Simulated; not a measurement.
# Geometry relaxation of CH₉FSi₂

- system: CH₉FSi₂
- method: RKS PBE0-D4/def2-SVP

The input holds or restrains some coordinates. Figures and captions count atoms from 1; the log counts them from 0 in places.

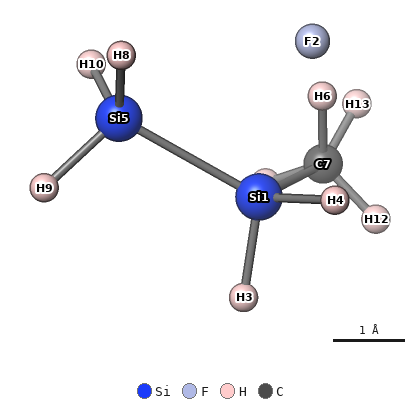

**Figure 1.** The starting structure (ball-and-stick view, seen at a tilt; atoms are numbered from 1 in the order of the input). Bond lengths as drawn: C–H 1.09 to 1.32 Å, C–Si 2.11 Å, H–Si 1.46 to 1.48 Å and Si–Si 2.31 Å.

### The input
```yaml
crystal:
  periodic: [false, false, false]
  atoms:
    - {symbol: Si, position_ang: [-0.642800, -0.401600, 0.518900]}
    - {symbol: F, position_ang: [1.493200, 0.333500, 1.126800]}
    - {symbol: H, position_ang: [-1.779200, -1.175600, -0.038600]}
    - {symbol: H, position_ang: [-0.488500, -0.948900, 1.859800]}
    - {symbol: Si, position_ang: [-0.832000, 1.849900, 0.057800]}
    - {symbol: H, position_ang: [1.268600, -0.515300, 0.241700]}
    - {symbol: C, position_ang: [0.813500, -1.359100, -0.665700]}
    - {symbol: H, position_ang: [-0.497500, 2.692300, 1.200700]}
    - {symbol: H, position_ang: [-2.226800, 2.141900, -0.304700]}
    - {symbol: H, position_ang: [-0.000900, 2.243800, -1.086700]}
    - {symbol: H, position_ang: [0.424000, -1.098700, -1.646400]}
    - {symbol: H, position_ang: [0.562000, -2.394400, -0.455400]}
    - {symbol: H, position_ang: [1.906300, -1.367900, -0.808200]}
basis:
  gaussian: {orbitals: def2-SVP}
hamiltonian: {xc: pbe0, dispersion: d4}
relax: {f_tol: 0.04, max_steps: 150, escape_saddle: false, constraints: [{distance: [0, 6]}, {distance: [1, 5]}, {distance: [0, 1]}, {distance: [5, 6]}]}
```

Launched with:
```bash
dft run in.yaml --threads 8 --pin off --events-out ev --progress --plain --max-ram 19148MiB
```

### The program's output
```
Functional definition: PBE0
  name "PBE0"
  cite "Adamo & Barone, J. Chem. Phys. 110, 6158 (1999) doi:10.1063/1.478522"
  cite "Perdew, Burke & Ernzerhof, Phys. Rev. Lett. 77, 3865 (1996) doi:10.1103/PhysRevLett.77.3865"
  parent pbe
  parameter a = 0.25
  parameter kappa = 0.804
  parameter beta = 0.06672455060314922
  exchange = (1 - a)*pbe_x(kappa = kappa, mu = beta*pi^2/3) + a*exact_x
  correlation = pbe_c(beta = beta)
1149 factors; integrals over basis functions are off by at most 5.1e-4 eV
mean field evaluation 1: about -19631.2908 eV, gradient 4.5e1 eV
mean field evaluation 2: about -19628.0827 eV, gradient 6.2e1 eV
mean field evaluation 4: about -19635.4092 eV, gradient 2.7e0 eV
mean field evaluation 8: about -19635.4339 eV, gradient 6.2e-2 eV
mean field evaluation 16: about -19635.4339 eV, gradient 3.6e-5 eV
mean field -19635.43394051 eV, -721.5888879386 hartree, gradient 3.6e-5 eV, S^2 0.000000; 0 other end points of the search recorded, 0 dependent functions left out
the calculation of the forces begins
reference -19635.43396947 eV, -721.5888890027 hartree; 26, 26 occupied and 83, 83 virtual orbitals, 1149 factors
relax step   1: F+E_penalty+E_count = -19635.65255192 eV  Δ(F+E_penalty+E_count) = +0.000e0 eV  max|allowed force component| = 6.037e-1 eV/Å  Δτ_max = 0.0000 Å  (25 SCF iters, accepted)
  distance Si 0 - C 6 held at 2.107343 Å   reaction = +1.0374e0 eV/Å
  distance F 1 - H 5 held at 1.246719 Å   reaction = +1.5872e0 eV/Å
  distance Si 0 - F 1 held at 2.339318 Å   reaction = +3.6637e-1 eV/Å
  distance H 5 - C 6 held at 1.320034 Å   reaction = -9.8055e-1 eV/Å
these checks for a lower state are left out or cut short: starts, cluster_reference, orbital_swaps, neighbouring_geometries, increment
1149 factors; integrals over basis functions are off by at most 6.2e-4 eV
mean field -19635.55477501 eV, -721.5933285244 hartree, gradient 1.3e-5 eV, S^2 0.000000; 0 other end points of the search recorded, 0 dependent functions left out
the calculation of the forces begins
reference -19635.55480420 eV, -721.5933295973 hartree; 26, 26 occupied and 83, 83 virtual orbitals, 1149 factors
relax step   2: F+E_penalty+E_count = -19635.77543602 eV  Δ(F+E_penalty+E_count) = -1.229e-1 eV  max|allowed force component| = 3.045e-1 eV/Å  Δτ_max = 0.1798 Å  (27 SCF iters, accepted)
  distance Si 0 - C 6 held at 2.107343 Å   reaction = +7.2956e-1 eV/Å
  distance F 1 - H 5 held at 1.246719 Å   reaction = +1.6742e0 eV/Å
  distance Si 0 - F 1 held at 2.339318 Å   reaction = +5.8773e-2 eV/Å
  distance H 5 - C 6 held at 1.320034 Å   reaction = -9.2473e-1 eV/Å
these checks for a lower state are left out or cut short: starts, cluster_reference, orbital_swaps, neighbouring_geometries, increment
1149 factors; integrals over basis functions are off by at most 6.1e-4 eV
mean field -19635.57435280 eV, -721.5940479949 hartree, gradient 1.1e-5 eV, S^2 0.000000; 0 other end points of the search recorded, 0 dependent functions left out
the calculation of the forces begins
reference -19635.57438203 eV, -721.5940490694 hartree; 26, 26 occupied and 83, 83 virtual orbitals, 1149 factors
relax step   3: F+E_penalty+E_count = -19635.79448757 eV  Δ(F+E_penalty+E_count) = -1.905e-2 eV  max|allowed force component| = 8.791e-2 eV/Å  Δτ_max = 0.0562 Å  (27 SCF iters, accepted)
  distance Si 0 - C 6 held at 2.107343 Å   reaction = +7.5540e-1 eV/Å
  distance F 1 - H 5 held at 1.246719 Å   reaction = +1.6597e0 eV/Å
  distance Si 0 - F 1 held at 2.339318 Å   reaction = +7.5480e-2 eV/Å
  distance H 5 - C 6 held at 1.320034 Å   reaction = -9.0345e-1 eV/Å
these checks for a lower state are left out or cut short: starts, cluster_reference, orbital_swaps, neighbouring_geometries, increment
1149 factors; integrals over basis functions are off by at most 6.0e-4 eV
mean field evaluation 32: about -19635.5688 eV, gradient 4.9e-3 eV
mean field -19635.57861372 eV, -721.5942045811 hartree, gradient 1.1e-5 eV, S^2 0.000000; 0 other end points of the search recorded, 0 dependent functions left out
the calculation of the forces begins
reference -19635.57864300 eV, -721.5942056571 hartree; 26, 26 occupied and 83, 83 virtual orbitals, 1149 factors
relax step   4: F+E_penalty+E_count = -19635.79909992 eV  Δ(F+E_penalty+E_count) = -4.612e-3 eV  max|allowed force component| = 4.669e-2 eV/Å  Δτ_max = 0.0310 Å  (28 SCF iters, accepted)
  distance Si 0 - C 6 held at 2.107343 Å   reaction = +7.7357e-1 eV/Å
  distance F 1 - H 5 held at 1.246719 Å   reaction = +1.6516e0 eV/Å
  distance Si 0 - F 1 held at 2.339318 Å   reaction = +6.5092e-2 eV/Å
  distance H 5 - C 6 held at 1.320034 Å   reaction = -8.6895e-1 eV/Å
these checks for a lower state are left out or cut short: starts, cluster_reference, orbital_swaps, neighbouring_geometries, increment
1149 factors; integrals over basis functions are off by at most 6.0e-4 eV
mean field -19635.58035447 eV, -721.5942685525 hartree, gradient 1.0e-5 eV, S^2 0.000000; 0 other end points of the search recorded, 0 dependent functions left out
the calculation of the forces begins
reference -19635.58038385 eV, -721.5942696320 hartree; 26, 26 occupied and 83, 83 virtual orbitals, 1149 factors
relax step   5: F+E_penalty+E_count = -19635.80120998 eV  Δ(F+E_penalty+E_count) = -2.110e-3 eV  max|allowed force component| = 2.576e-2 eV/Å  Δτ_max = 0.0450 Å  (26 SCF iters, accepted)
```

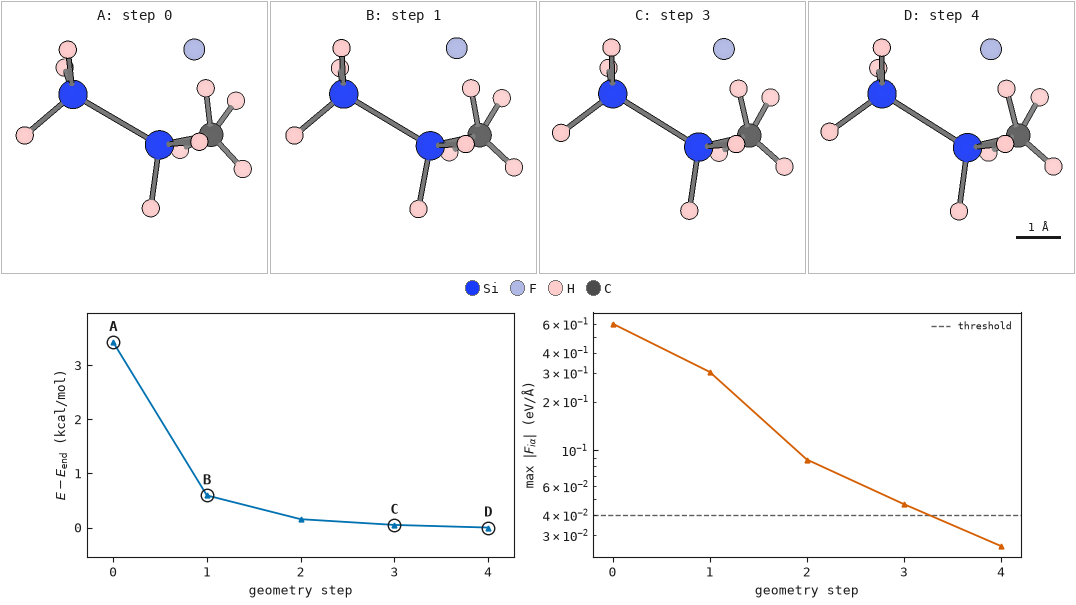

**Figure 2.** Frames of the restrained relaxation (ball-and-stick view, seen at a tilt) above the curves, on which the letters mark them (the first geometry is step 0 here and step 1 in the log).

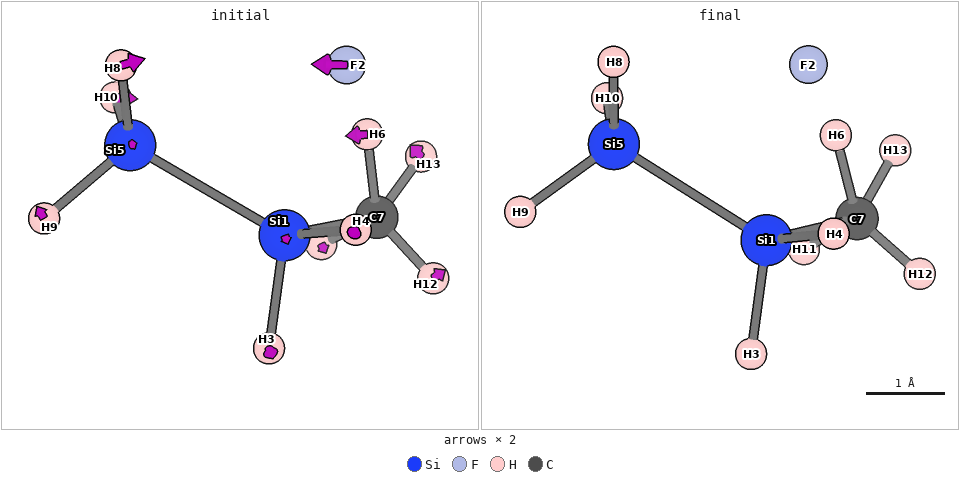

**Figure 3.** Before (left) and after (right) the restrained relaxation, at one scale (ball-and-stick view, seen at a tilt). The pink arrows give the displacements, magnified 2 times. F2 moves most after the best rigid fit: 0.26 Å. Largest moves by element: F 0.26 Å, H 0.17 Å, Si 0.07 Å, C 0.02 Å. Among the contacts that change: Si5–H9 1.470 → 1.502 Å, Si1–H4 1.456 → 1.485 Å, Si5–H10 1.468 → 1.494 Å, Si1–Si5 2.306 → 2.327 Å. Among the angles that change: Si1–C7–H13 139.6° → 134.0°, H6–C7–H13 75.6° → 71.0°, Si1–Si5–H10 111.8° → 107.6°. The energy falls by 3.43 kcal/mol in 4 geometry steps. Largest force component: 0.6 eV/Å at the start, 0.026 eV/Å at the end. (Atoms are counted from 1 in the order of the input.)

```
  distance Si 0 - C 6 held at 2.107343 Å   reaction = +7.7317e-1 eV/Å
  distance F 1 - H 5 held at 1.246719 Å   reaction = +1.6433e0 eV/Å
  distance Si 0 - F 1 held at 2.339318 Å   reaction = +3.7668e-2 eV/Å
  distance H 5 - C 6 held at 1.320034 Å   reaction = -8.2500e-1 eV/Å
1149 factors; integrals over basis functions are off by at most 6.0e-4 eV
mean field -19635.58035447 eV, -721.5942685525 hartree, gradient 1.0e-5 eV, S^2 0.000000; 1 other end points of the search recorded, 0 dependent functions left out
the calculation of the forces begins
reference -19635.58038385 eV, -721.5942696320 hartree; 26, 26 occupied and 83, 83 virtual orbitals, 1149 factors
Total energy: -19635.80123935 eV, -721.6023859220 hartree
Atom 0 at    -0.679696    -0.459654     0.519721 Å, force     0.578956    -0.320837    -0.412970 eV/Å
Atom 1 at     1.403559     0.507947     0.962670 Å, force    -0.304318    -1.225714    -1.081837 eV/Å
Atom 2 at    -1.792901    -1.247800    -0.112946 Å, force    -0.004025    -0.003056    -0.006657 eV/Å
Atom 3 at    -0.570900    -0.950664     1.917127 Å, force    -0.001842     0.002074    -0.002090 eV/Å
Atom 4 at    -0.803281     1.825279     0.097395 Å, force    -0.012401     0.025763    -0.002348 eV/Å
Atom 5 at     1.196459    -0.415166     0.150709 Å, force     0.523082     1.814428     1.585396 eV/Å
Atom 6 at     0.802094    -1.371508    -0.669275 Å, force    -0.797730    -0.250540    -0.082881 eV/Å
Atom 7 at    -0.388582     2.600038     1.299122 Å, force    -0.006964    -0.017826    -0.012004 eV/Å
Atom 8 at    -2.195374     2.235062    -0.288598 Å, force     0.021786    -0.005173     0.007896 eV/Å
Atom 9 at     0.085542     2.117398    -1.066862 Å, force    -0.007365     0.003257     0.002106 eV/Å
Atom 10 at     0.402535    -1.167345    -1.672047 Å, force     0.005945    -0.007115     0.014726 eV/Å
Atom 11 at     0.639014    -2.419551    -0.383737 Å, force     0.002921    -0.000772    -0.010314 eV/Å
Atom 12 at     1.901431    -1.254137    -0.753279 Å, force     0.001955    -0.014489     0.000977 eV/Å
Dipole moment:    -0.084628    -0.497755    -0.361159 e Å
```

### Trajectory as extended XYZ (Å, eV, eV/Å), 5 frames, from step=1 to step=5
```
13
Properties=species:S:1:pos:R:3:forces:R:3 step=1 energy=-19635.65255
Si   -0.6428   -0.4016    0.5189    1.2531  -0.5949  -0.3732
F     1.4932    0.3335    1.1268   -0.4617  -1.0323  -1.4430
H    -1.7792   -1.1756   -0.0386   -0.2633  -0.0968  -0.3588
H    -0.4885   -0.9489    1.8598   -0.1284  -0.0525   0.6037
Si   -0.8320    1.8499    0.0578   -0.0088  -0.0786   0.0441
H     1.2686   -0.5153    0.2417    0.5574   1.7523   1.7507
C     0.8135   -1.3591   -0.6657   -0.8893  -0.1752  -0.1974
H    -0.4975    2.6923    1.2007    0.2257   0.2399   0.5423
H    -2.2268    2.1419   -0.3047   -0.5282   0.0697  -0.1641
H    -0.0009    2.2438   -1.0867    0.3517  -0.0272  -0.3789
H     0.4240   -1.0987   -1.6464   -0.1650   0.1986  -0.4129
H     0.5620   -2.3944   -0.4554   -0.1386  -0.4342   0.1917
H     1.9063   -1.3679   -0.8082    0.1953   0.2311   0.1959
13
Properties=species:S:1:pos:R:3:forces:R:3 step=2 energy=-19635.77544
Si   -0.6453   -0.4452    0.5547    0.4438  -0.1468  -0.7206
F     1.4665    0.4576    0.9995   -0.4516  -1.3157  -1.0831
H    -1.7807   -1.1718   -0.1266    0.0872  -0.0637   0.1160
H    -0.6126   -0.9209    1.9591    0.1054  -0.0775  -0.0074
Si   -0.8108    1.8258    0.0925    0.1151  -0.1740   0.0303
H     1.2351   -0.4540    0.1810    0.5775   1.9226   1.5635
C     0.8000   -1.3553   -0.6796   -0.7717  -0.5572  -0.0276
H    -0.4218    2.6325    1.2740    0.0100   0.0827   0.0751
H    -2.2181    2.1289   -0.3003   -0.0948   0.1371  -0.0367
H     0.0805    2.1230   -1.0659   -0.0084   0.0259  -0.0399
H     0.3929   -1.1408   -1.6775   -0.0512   0.1266   0.0773
H     0.6138   -2.4081   -0.4196    0.0439   0.0222  -0.0116
H     1.9003   -1.2717   -0.7912   -0.0052   0.0178   0.0647
13
Properties=species:S:1:pos:R:3:forces:R:3 step=3 energy=-19635.79449
Si   -0.6592   -0.4457    0.5325    0.5636  -0.3812  -0.4317
F     1.4477    0.4579    0.9983   -0.4291  -1.2302  -1.1389
H    -1.7801   -1.2154   -0.1223    0.0455   0.0414   0.0519
H    -0.5857   -0.9413    1.9325    0.0187   0.0084  -0.0398
Si   -0.8101    1.8363    0.0967    0.0204  -0.0298  -0.0337
H     1.2229   -0.4488    0.1726    0.5599   1.8433   1.6445
C     0.8014   -1.3720   -0.6715   -0.7993  -0.3670  -0.1205
H    -0.4175    2.6494    1.2806    0.0066  -0.0406   0.0030
H    -2.2142    2.1849   -0.2995    0.0161   0.0420   0.0076
H     0.0772    2.1369   -1.0679   -0.0142  -0.0026   0.0147
H     0.3802   -1.1521   -1.6630    0.0402   0.0221   0.0308
H     0.6373   -2.4285   -0.4092   -0.0016   0.0879   0.0118
H     1.9001   -1.2616   -0.7799   -0.0269   0.0063   0.0002
13
Properties=species:S:1:pos:R:3:forces:R:3 step=4 energy=-19635.79910
Si   -0.6689   -0.4533    0.5277    0.5867  -0.3578  -0.4114
F     1.4274    0.4782    0.9866   -0.3753  -1.2206  -1.1243
H    -1.7890   -1.2286   -0.1138    0.0195   0.0104   0.0091
H    -0.5773   -0.9524    1.9248    0.0066   0.0214  -0.0242
Si   -0.8059    1.8294    0.0936   -0.0092   0.0306   0.0011
H     1.2107   -0.4333    0.1641    0.5442   1.8214   1.6304
C     0.8021   -1.3714   -0.6699   -0.8125  -0.2972  -0.1071
H    -0.4032    2.6251    1.2868   -0.0015  -0.0369  -0.0160
H    -2.2051    2.2098   -0.2973    0.0334   0.0071   0.0123
H     0.0806    2.1314   -1.0709   -0.0074  -0.0143   0.0147
H     0.3875   -1.1563   -1.6648    0.0318  -0.0016   0.0185
H     0.6402   -2.4244   -0.3976    0.0033   0.0454  -0.0017
H     1.9008   -1.2544   -0.7691   -0.0196  -0.0078  -0.0013
13
Properties=species:S:1:pos:R:3:forces:R:3 step=5 energy=-19635.80121
Si   -0.6797   -0.4597    0.5197    0.5790  -0.3208  -0.4130
F     1.4036    0.5079    0.9627   -0.3043  -1.2257  -1.0818
H    -1.7929   -1.2478   -0.1129   -0.0040  -0.0031  -0.0067
H    -0.5709   -0.9507    1.9171   -0.0018   0.0021  -0.0021
Si   -0.8033    1.8253    0.0974   -0.0124   0.0258  -0.0023
H     1.1965   -0.4152    0.1507    0.5231   1.8144   1.5854
C     0.8021   -1.3715   -0.6693   -0.7977  -0.2505  -0.0829
H    -0.3886    2.6000    1.2991   -0.0070  -0.0178  -0.0120
H    -2.1954    2.2351   -0.2886    0.0218  -0.0052   0.0079
H     0.0855    2.1174   -1.0669   -0.0074   0.0033   0.0021
H     0.4025   -1.1673   -1.6720    0.0059  -0.0071   0.0147
H     0.6390   -2.4196   -0.3837    0.0029  -0.0008  -0.0103
H     1.9014   -1.2541   -0.7533    0.0020  -0.0145   0.0010
```

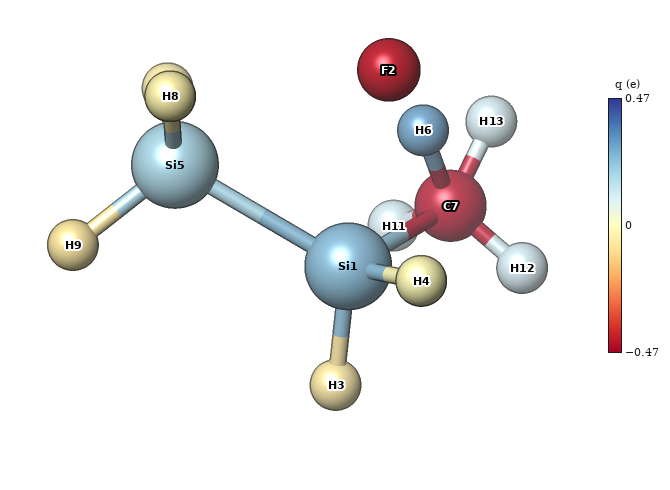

**Figure 4.** Mulliken charges, as the colour of each atom (ball-and-stick view, seen at a tilt; atoms are numbered from 1 in the order of the input; Mulliken charges depend strongly on the basis). By element: Si +0.19 to +0.25, F −0.42, H −0.07 to +0.30 and C −0.44 e.

### Results in brief

- outcome: converged under the restraints of the input
- total energy: −19635.8012 eV
- mean-field energy: −19635.5804 eV
- dispersion energy: −0.2209 eV
- SCF solution under orbital rotations: stable
- largest force (length of the vector) at the end, held atoms and coordinates included: 2.466 eV/Å
- dipole moment: 2.98 D
- hardware: 8 threads of Intel Xeon, 31 GiB of memory available, shared host
- wall time: 3.4 s (CPU time 20 s)
- peak memory: 0.26 GiB
